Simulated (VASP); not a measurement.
# Counting the atoms in a cell of Na₂Au

Na₂Au in the tetragonal space group I4/mcm, a = 7.276 Å and c = 5.563 Å. This is the relaxed structure, by PBEsol in VASP.

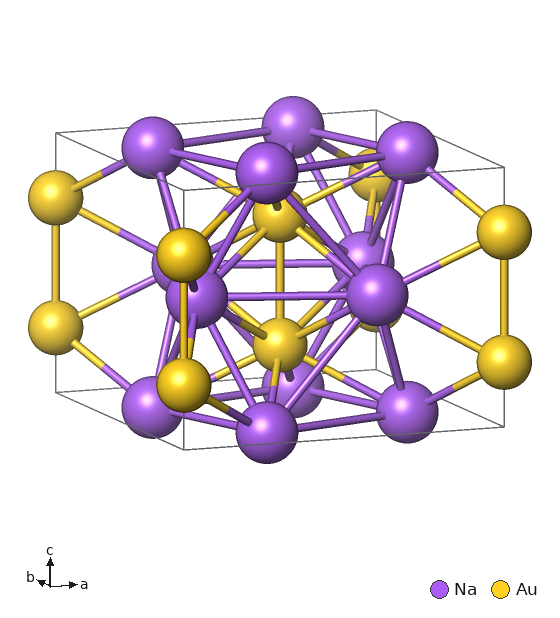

An atom on a face belongs half to this cell, one on an edge a quarter and one at a corner an eighth, since the neighbouring cells share it. That gives:

| element | place | drawn | share of each | atoms |
| --- | --- | --- | --- | --- |
| Na | on a face | 8 | 1/2 | 4 |
| Na | inside | 4 | 1 | 4 |
| Au | on an edge | 8 | 1/4 | 2 |
| Au | inside | 2 | 1 | 2 |

So the cell holds 8 Na and 4 Au, which is four formula units of Na₂Au.

Its volume is 294.48 Å³ and the atoms in it weigh 971.78 u, so the density is 971.78 × 1.6605 / 294.48 = 5.48 g/cm³.

Run time: 85 s on 8 MPI ranks of AMD EPYC 9R14 (Zen 4), shared host (VASP, cell relaxation, PBEsol, Na2Au, 6 atoms, k-mesh 8×8×8, cutoff 600 eV).
